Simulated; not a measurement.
# How CaSe expands on heating

CaSe in the cubic space group Fm3̄m, with a = 5.958 Å. Computed with PBE phonons from the program in the quasi-harmonic approximation.

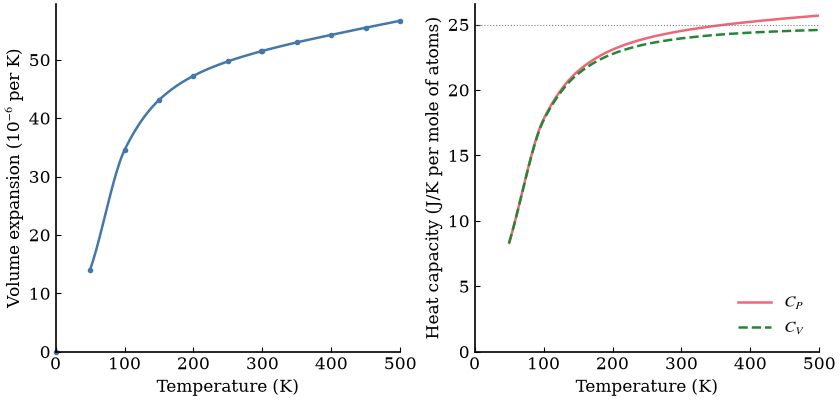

At 300 K the volume grows by 51.5 × 10⁻⁶ per kelvin, which is 17.2 × 10⁻⁶ for a length. At 500 K the heat capacity at constant pressure exceeds that at constant volume by 1.1 J/K per mole of atoms. The quasi-harmonic approximation behind this lets the phonons depend on the volume and on nothing else, which fails near melting.

The run (DFPT phonons and thermal expansion, PBE, CaSe, 2 atoms, k-mesh 8×8×8, cutoff 487.2 eV, q-mesh 4×4×4) took 11 min on 4 threads of Intel Xeon Platinum 8375C at 2.90GHz (Ice Lake), shared host.
